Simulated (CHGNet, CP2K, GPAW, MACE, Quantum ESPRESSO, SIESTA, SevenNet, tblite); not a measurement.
## CP2K on BPO4 (I-4) (96 atoms): settings against a plane-wave reference

Aim: run BPO4 (I-4) (96 atoms) in CP2K and see how near its forces come to a plane-wave reference.

Calculated with CP2K 2026.2; the method is named at each step.

The database entry behind the starting cell is an old determination (1934), so it need not match the best structure at ambient conditions.

### Step 1. Starting point

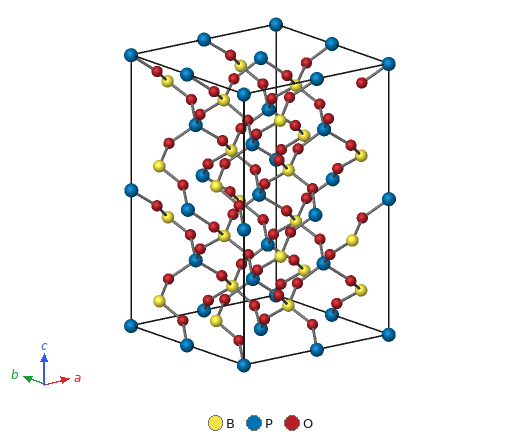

The starting structure, seen from a free direction (boron yellow, phosphorus blue, oxygen red). Bonds to atoms that aren't drawn are left out. Some periodic images of atoms are drawn too.

The cell holds 96 atoms: 16 B, 16 P and 64 O. Cell: a = 8.664 Å, b = 8.664 Å, c = 13.280 Å, α = 90.0°, β = 90.0°, γ = 90.0°. It derives from BPO4 (I-4), repeated 2×2×2. BPO4, space group I-4, structure from the Crystallography Open Database, 2 x 2 x 2 conventional cells; every coordinate displaced by a Gaussian of 0.01 Å. Then every atom was moved at random, 0.02 Å r.m.s. a Cartesian component.

The yardstick, on the same geometry:

- method: Kohn-Sham DFT, PBE, SSSP efficiency 1.3.0 pseudopotentials, plane waves (Quantum ESPRESSO 7.5); sssp-pbe-1.3.0-efficiency, cutoffs 60/480 Ry, Γ point
- r.m.s. force component: 1.295 eV/Å
- longest force: 7.436 eV/Å
- pressure: 9.621 GPa
- gap (highest filled to lowest empty level): 7.168 eV
- time: 4.9 min on 4 MPI ranks of Arm Neoverse N1, shared host
- CPU time: 19 min

### Step 2. PBE, DZVP-MOLOPT-SR, 600/50 Ry, diagonalisation

Method: Kohn-Sham DFT, PBE, GTH-PBE pseudopotentials, Gaussian and plane waves, DZVP-MOLOPT-SR-GTH, diagonalisation.

File input.inp:

```
&GLOBAL
  PROJECT cell
  RUN_TYPE ENERGY_FORCE
  PRINT_LEVEL LOW
&END GLOBAL
&FORCE_EVAL
  METHOD QS
  STRESS_TENSOR ANALYTICAL
  &DFT
    BASIS_SET_FILE_NAME BASIS_MOLOPT
    POTENTIAL_FILE_NAME GTH_POTENTIALS
    &MGRID
      CUTOFF 600
      REL_CUTOFF 50
      NGRIDS 5
    &END MGRID
    &QS
      EPS_DEFAULT 1.0E-12
    &END QS
    &SCF
      SCF_GUESS ATOMIC
      EPS_SCF 5.0E-06
      MAX_SCF 200
      ADDED_MOS 14
      &DIAGONALIZATION
        ALGORITHM STANDARD
      &END DIAGONALIZATION
      &SMEAR ON
        METHOD FERMI_DIRAC
        ELECTRONIC_TEMPERATURE [K] 580
      &END SMEAR
      &MIXING
        METHOD BROYDEN_MIXING
        ALPHA 0.3
        NBROYDEN 12
      &END MIXING
      &PRINT
        &RESTART OFF
        &END RESTART
      &END PRINT
    &END SCF
    &XC
      &XC_FUNCTIONAL PBE
      &END XC_FUNCTIONAL
    &END XC
    &PRINT
      &MULLIKEN ON
      &END MULLIKEN
      &HIRSHFELD ON
        SHAPE_FUNCTION DENSITY
      &END HIRSHFELD
      &MO ON
        EIGENVALUES T
        OCCUPATION_NUMBERS T
        MO_INDEX_RANGE 245 268
        &EACH
          QS_SCF 0
        &END EACH
        ADD_LAST NUMERIC
      &END MO
    &END PRINT
  &END DFT
  &SUBSYS
    &CELL
      A 8.66400 0.00000 0.00000
      B 0.00000 8.66400 0.00000
      C 0.00000 0.00000 13.28000
    &END CELL
    &TOPOLOGY
      COORD_FILE_NAME structure.xyz
      COORD_FILE_FORMAT XYZ
    &END TOPOLOGY
    &KIND B
      BASIS_SET DZVP-MOLOPT-SR-GTH-q3
      POTENTIAL GTH-PBE-q3
    &END KIND
    &KIND P
      BASIS_SET DZVP-MOLOPT-SR-GTH-q5
      POTENTIAL GTH-PBE-q5
    &END KIND
    &KIND O
      BASIS_SET DZVP-MOLOPT-SR-GTH-q6
      POTENTIAL GTH-PBE-q6
    &END KIND
  &END SUBSYS
  &PRINT
    &FORCES ON
    &END FORCES
    &STRESS_TENSOR ON
    &END STRESS_TENSOR
  &END PRINT
&END FORCE_EVAL
```

File structure.xyz:

```xyz
96

B 0.01923 2.16141 1.67262
B 2.16635 8.63012 4.94547
P 8.65291 0.00182 13.25902
P 2.20854 2.15985 3.34696
O 0.55311 1.09860 0.86214
O 3.72708 3.22145 0.88073
O 1.10076 3.72283 5.74320
O 3.23973 0.58855 5.81930
O 2.79648 3.26217 4.19688
O 1.58439 1.00156 4.15983
O 3.30211 1.58413 2.48774
O 1.04462 2.81597 2.40434
B 0.00295 2.12840 8.28353
B 2.17657 0.01265 11.60194
P 8.65603 8.65326 6.63163
P 2.21201 2.20040 9.94752
O 0.57720 1.10509 7.46509
O 3.71088 3.18073 7.52724
O 1.13031 3.75541 12.37019
O 3.20837 0.62147 12.42649
O 2.80142 3.31103 10.77353
O 1.55337 1.03829 10.81696
O 3.31511 1.57052 9.11340
O 0.99731 2.74822 9.08259
B 8.65664 6.48717 1.68364
B 2.18619 4.32368 4.98093
P 8.64078 4.34846 13.27296
P 2.16834 6.49670 3.30486
O 0.57390 5.44220 0.85975
O 3.74909 7.56220 0.83186
O 1.08681 8.08689 5.81385
O 3.18125 4.93034 5.73683
O 2.76130 7.66946 4.19728
O 1.59452 5.41422 4.20617
O 3.29397 5.94203 2.48017
O 1.02339 7.11973 2.45189
B 0.00477 6.51619 8.29469
B 2.18610 4.36518 11.63076
P 0.00858 4.32845 6.63827
P 2.15205 6.47565 9.94778
O 0.60865 5.47218 7.49430
O 3.73141 7.55717 7.52259
O 1.08941 8.07935 12.40432
O 3.21764 4.91058 12.37908
O 2.76884 7.60491 10.83914
O 1.52980 5.34370 10.83143
O 3.28470 5.86778 9.12150
O 1.03448 7.09486 9.10742
B 4.34950 2.17657 1.67036
B 6.47911 8.66010 4.98279
P 4.34863 8.65490 13.27137
P 6.45988 2.19208 3.36210
O 4.94342 1.09478 0.88604
O 8.06731 3.23618 0.89401
O 5.45312 3.73210 5.78012
O 7.54790 0.61142 5.76644
[... 36 atom lines left out ...]
O 7.07771 7.64815 10.85042
O 5.87281 5.40270 10.84192
O 7.64962 5.89282 9.10317
O 5.36007 7.11505 9.08193
```

The run is started by

```sh
> OMP_NUM_THREADS=1 mpirun -np 4 cp2k.psmp -i input.inp > output.txt
```

Numbers of over 12 decimals in the logs are rounded to 6 here.

Output:

```text
CP2K| version string:                                       CP2K version 2026.2
 CP2K| Input file name                                                 input.inp
 GLOBAL| Basis set file name                                        BASIS_MOLOPT
 GLOBAL| Potential file name                                      GTH_POTENTIALS
 GLOBAL| Run type                                                   ENERGY_FORCE
 GLOBAL| Total number of message passing processes                             4
 GLOBAL| Number of threads for this process                                    1
 TOTAL NUMBERS AND MAXIMUM NUMBERS
  Total number of            - Atomic kinds:                                   3
                             - Atoms:                                         96
                             - Shell sets:                                    96
                             - Shells:                                       480
                             - Primitive Cartesian functions:                448
                             - Cartesian basis functions:                   1344
                             - Spherical basis functions:                   1248
  Maximum angular momentum of- Orbital basis functions:                        2
                             - Local part of the GTH pseudopotential:          2
                             - Non-local part of the GTH pseudopotential:      2
 SCF PARAMETERS         Density guess:                                    ATOMIC
                        max_scf:                                             200
                        eps_scf:                                        5.00E-06
                        added MOs                                        14    0
                        Mixing method:                            BROYDEN_MIXING
                                                charge density mixing in g-space
                        Smear method:                                FERMI_DIRAC
                        Electronic temperature [K]:                        580.0
                        Electronic temperature [a.u.]:                  1.84E-03
                        Accuracy threshold:                             1.00E-10
 Extrapolation method: initial_guess
 Number of electrons:                                                        512
 Number of occupied orbitals:                                                256
 Number of molecular orbitals:                                               270
 Number of orbital functions:                                               1248
 Number of independent orbital functions:                                   1248
 SCF WAVEFUNCTION OPTIMIZATION
  Step     Update method      Convergence         Total energy    Change
     1 NoMix/Diag. 0.30E+00    1.62812470     -1187.3837990539 -1.19E+03
     2 Broy./Diag. 0.30E+00    0.24119649     -1096.5843697156  9.08E+01
     3 Broy./Diag. 0.30E+00    0.12830914     -1161.6393830290 -6.51E+01
     4 Broy./Diag. 0.30E+00    0.02003940     -1180.3399269785 -1.87E+01
[...]
13 Broy./Diag. 0.30E+00    0.00001875     -1179.9878473141  1.19E-03
    14 Broy./Diag. 0.30E+00    0.00000352     -1179.9874188123  4.29E-04
  *** SCF run converged in    14 steps ***
  Electronic density on regular grids:       -512.0000000000        0.0000000000
  Core density on regular grids:              511.9999999997       -0.0000000003
  Total charge density on r-space grids:       -0.0000000003
  Total charge density g-space grids:          -0.0000000003
  Overlap energy of the core charge distribution:               1.52596e-05
  Self energy of the core charge distribution:              -3017.042037
  Core Hamiltonian energy:                                    868.651653
  Hartree energy:                                            1243.930433
  Exchange-correlation energy:                               -275.527483
  Electronic entropic energy:                                  -0.000000
  Fermi energy:                                                 0.292334
  Total energy:                                             -1179.987419
  Total energy (extrapolated to T->0):                      -1179.987419
 MO| EIGENVALUES AND OCCUPATION NUMBERS
 MO|
 MO|  Index      Eigenvalue [a.u.]        Eigenvalue [eV]             Occupation
 MO|    245               0.066146               1.799921               2.000000
 MO|    246               0.067648               1.840809               2.000000
 MO|    247               0.068325               1.859225               2.000000
[...]
MO|    267               0.393547              10.708958               0.000000
 MO|    268               0.395767              10.769361               0.000000
 MO| Sum:                                                             512.000000
 MO| E(Fermi):            0.292334 a.u.          7.954814 eV
 MO| Band gap:            0.271111 a.u.          7.377293 eV
 !-----------------------------------------------------------------------------!
                     Mulliken Population Analysis
 #  Atom  Element  Kind  Atomic population                           Net charge
       1     B        1          2.764441                              0.235559
       2     B        1          2.779103                              0.220897
       3     P        2          4.161162                              0.838838
[...]
95     O        3          6.252320                             -0.252320
      96     O        3          6.269424                             -0.269424
 # Total charge                            512.000000                 -0.000000
 !-----------------------------------------------------------------------------!
 !-----------------------------------------------------------------------------!
                           Hirshfeld Charges
  #Atom  Element  Kind  Ref Charge     Population                    Net charge
      1       B      1       3.000          2.777                         0.223
      2       B      1       3.000          2.750                         0.250
      3       P      2       5.000          4.446                         0.554
[...]
95       O      3       6.000          6.182                        -0.182
     96       O      3       6.000          6.200                        -0.200
  Total Charge                                                           -0.000
 !-----------------------------------------------------------------------------!
 ENERGY| Total FORCE_EVAL ( QS ) energy [hartree]          -1179.987472
 FORCES| Atomic forces [hartree/bohr]
 FORCES|   Atom     x               y               z               |f|
 FORCES|      1 -1.57016947E-02  4.65300115E-03 -4.44602803E-03   1.69694078E-02
 FORCES|      2 -2.14604522E-02  2.61695309E-02  3.88057068E-02   5.14905645E-02
 FORCES|      3 -2.70075817E-02 -8.27179334E-03  1.06797979E-02   3.01975184E-02
[...]
FORCES|     95 -1.82296851E-02 -9.59243282E-03  1.66554439E-02   2.64903756E-02
 FORCES|     96  4.04848406E-02  2.61581975E-03  3.62593406E-02   5.44114383E-02
 FORCES| Sum    -1.35408605E-03 -5.85516571E-03 -1.15861748E-02
 FORCES| Total atomic force                                       1.30520481E-02
 STRESS| Analytical stress tensor [bar]
 STRESS|                        x                   y                   z
 STRESS|      x        1.11491640966E+05  -5.28438765644E+03   2.67772435850E+03
 STRESS|      y       -5.28438765644E+03   1.05985543384E+05   1.78054872615E+04
 STRESS|      z        2.67772435850E+03   1.78054872615E+04   9.82404333071E+04
 STRESS| 1/3 Trace                                             1.05239205886E+05
```

Hardware: 4 MPI ranks of Arm Neoverse N1, shared host.

Banners, paths, timers and routine set-up lines are dropped from the logs unmarked, and long logs keep their key lines alone; longer cuts are marked.

Against the reference:

- r.m.s. force component: 1.338 eV/Å
- r.m.s. difference of force components: 143.6 meV/Å
- longest difference of force vectors: 455.7 meV/Å
- force difference over r.m.s. force: 11.09 %
- slope of forces against the reference's: 1.028
- correlation of force components: 0.9946
- gap (highest filled to lowest empty level): 7.377 eV
- gap difference: 0.2091 eV
- pressure: 10.52 GPa
- pressure difference: 0.9026 GPa

Length of the force difference by element (eV/Å):

```csv
element,atoms,mean,most
B,16,0.05,0.11
O,64,0.29,0.46
P,16,0.075,0.25
```

Levels nearest the highest filled one (eV from it): -0.34, -0.30, -0.28, -0.26, -0.24, -0.23, -0.17, -0.15, -0.12, -0.11, -0.06, 0.00, 7.38, 8.06, 8.16, 8.22, 8.23, 8.31, 8.41, 8.45, 8.47, 8.53, 8.57, 8.63.

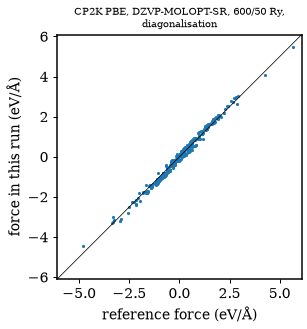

Force components against those of the reference; the line marks equality.

A closer look about B38, picked at random: 9 atoms, nearest first, numbered in the order of the input, with positions taken from that point.

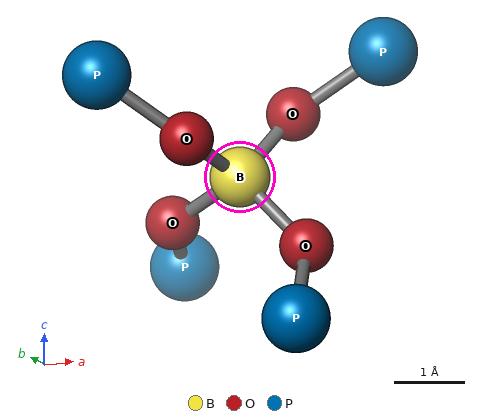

The atoms of the table, within 2.8 Å (arrows a, b, c point along x, y, z); some may hide others; the central atom is ringed.

```csv
atom,x,y,z,distance (Å),Hirshfeld charge (e),Fx,Fy,Fz (eV/Å)
B38,0.00,0.00,0.00,0.00,0.22,-0.53,-1.12,-0.65
O44,1.03,0.55,0.75,1.39,-0.21,2.77,0.88,2.52
O46,-0.66,0.98,-0.80,1.42,-0.20,-0.20,1.99,-1.80
O19,-1.06,-0.61,0.74,1.43,-0.21,-1.71,-0.82,2.04
O21,0.62,-1.05,-0.86,1.49,-0.19,0.57,0.49,0.09
P40,-0.03,2.11,-1.68,2.70,0.56,0.14,0.20,1.73
P16,0.03,-2.16,-1.68,2.74,0.56,-3.18,-1.43,-0.10
P27,-2.21,-0.02,1.64,2.75,0.56,2.19,-2.17,-0.17
P75,2.19,-0.03,1.69,2.77,0.57,-2.48,-1.12,-3.26
```

Forces lie 11 % from the reference's.

The difference per atom is largest on O (0.29 eV/Å on average, against 0.075 on P). The forces add up to 0.67 eV/Å instead of zero, usually a sign of too coarse a grid.

### Step 3. GFN1-xTB, OT DIIS

Method: GFN1-xTB tight binding (the program's own implementation), orbital transformation.

File input.inp:

```
&GLOBAL
  PROJECT cell
  RUN_TYPE ENERGY_FORCE
  PRINT_LEVEL LOW
&END GLOBAL
&FORCE_EVAL
  METHOD QS
  STRESS_TENSOR ANALYTICAL
  &DFT
    &QS
      METHOD XTB
      &XTB
        GFN_TYPE 1
        DO_EWALD T
        CHECK_ATOMIC_CHARGES F
      &END XTB
    &END QS
    &SCF
      SCF_GUESS ATOMIC
      EPS_SCF 1.0E-06
      MAX_SCF 30
      &OT
        MINIMIZER DIIS
        PRECONDITIONER FULL_SINGLE_INVERSE
      &END OT
      &OUTER_SCF
        EPS_SCF 1.0E-06
        MAX_SCF 8
      &END OUTER_SCF
      &PRINT
        &RESTART OFF
        &END RESTART
      &END PRINT
    &END SCF
    &PRINT
      &MULLIKEN ON
      &END MULLIKEN
      &MO_CUBES
        NHOMO 1
        NLUMO 4
        WRITE_CUBE F
      &END MO_CUBES
    &END PRINT
  &END DFT
  &SUBSYS
    &CELL
      A 8.66400 0.00000 0.00000
      B 0.00000 8.66400 0.00000
      C 0.00000 0.00000 13.28000
    &END CELL
    &COORD
      B 0.01923 2.16141 1.67262
      B 2.16635 8.63012 4.94547
      P 8.65291 0.00182 13.25902
      P 2.20854 2.15985 3.34696
      O 0.55311 1.09860 0.86214
      O 3.72708 3.22145 0.88073
      O 1.10076 3.72283 5.74320
      O 3.23973 0.58855 5.81930
      O 2.79648 3.26217 4.19688
      O 1.58439 1.00156 4.15983
      O 3.30211 1.58413 2.48774
      O 1.04462 2.81597 2.40434
      B 0.00295 2.12840 8.28353
      B 2.17657 0.01265 11.60194
      P 8.65603 8.65326 6.63163
      P 2.21201 2.20040 9.94752
      O 0.57720 1.10509 7.46509
      O 3.71088 3.18073 7.52724
      O 1.13031 3.75541 12.37019
      O 3.20837 0.62147 12.42649
[... 72 atom lines left out ...]
      O 7.07771 7.64815 10.85042
      O 5.87281 5.40270 10.84192
      O 7.64962 5.89282 9.10317
      O 5.36007 7.11505 9.08193
    &END COORD
  &END SUBSYS
  &PRINT
    &FORCES ON
    &END FORCES
    &STRESS_TENSOR ON
    &END STRESS_TENSOR
  &END PRINT
&END FORCE_EVAL
```

The run is started by

```sh
> OMP_NUM_THREADS=1 cp2k.psmp -i input.inp > output.txt
```

Output:

```text
CP2K| version string:                                       CP2K version 2026.2
 CP2K| Input file name                                                 input.inp
 GLOBAL| Basis set file name                                           BASIS_SET
 GLOBAL| Potential file name                                           POTENTIAL
[... lines left out ...]
  Step     Update method    Convergence         Total energy    Change
[... lines left out ...]
  Total energy:                                              -371.344125
[... lines left out ...]
  Step     Update method    Convergence         Total energy    Change
[... lines left out ...]
  *** SCF run converged in    12 steps ***
[... lines left out ...]
  Total energy:                                              -371.363328
[... lines left out ...]
  outer SCF loop converged in   2 iterations or   42 steps
[... lines left out ...]
 Fermi Energy [eV] :  -12.388301
 ENERGY| Total FORCE_EVAL ( QS ) energy [hartree]           -371.363328
[... lines left out ...]
 FORCES|      1 -1.21549762E-02  4.91585647E-03 -3.97485301E-03   1.37006769E-02
 FORCES|      2 -1.82835396E-02  2.08994847E-02  3.44282353E-02   4.42309808E-02
 FORCES|      3 -2.60020215E-02 -7.42190442E-03  6.71567817E-03   2.78619834E-02
[...]
FORCES|     95 -1.97015970E-02  9.37492913E-04  2.00315453E-02   2.81121793E-02
 FORCES|     96  3.81440322E-02 -6.60557049E-03  3.57516377E-02   5.26951645E-02
 FORCES| Sum    -1.33157374E-14 -2.85882429E-15  9.20097332E-15
 FORCES| Total atomic force                                       1.64359256E-14
 STRESS| Analytical stress tensor [bar]
 STRESS|                        x                   y                   z
 STRESS|      x        9.73989524465E+04  -4.93985457389E+03   2.74260843228E+03
 STRESS|      y       -4.93985457389E+03   9.20536855948E+04   1.63592378460E+04
 STRESS|      z        2.74260843228E+03   1.63592378460E+04   1.12398813046E+05
 STRESS| 1/3 Trace                                             1.00617150362E+05
```

Compared with the plane-wave run:

```
r.m.s. force component                  : 1.203 eV/Å
r.m.s. difference of force components   : 260.2 meV/Å
longest difference of force vectors     : 1079 meV/Å
force difference over r.m.s. force      : 20.09 %
slope of forces against the reference's : 0.911
correlation of force components         : 0.981
pressure                                : 10.06 GPa
pressure difference                     : 0.4404 GPa
```

Against the first run (11 %), the force difference from the reference is 20 % (42 SCF steps against 14); the model has changed, so this is no error of the program alone.

[end of part 1 of 2]

[Also dropped from logs without a mark: logging warnings of Python, and SIESTA's first energy breakdown and zero terms.]

[Logs are printed without paths, hosts, clocks, repeated set-up lines and the standing remarks that a program may print on its own settings, such as how far it seeks lower states.]

[Hosts, paths, dates, database ids (printed as entryN), source tags and the programs' standing remarks are cut or masked in the printed files.]
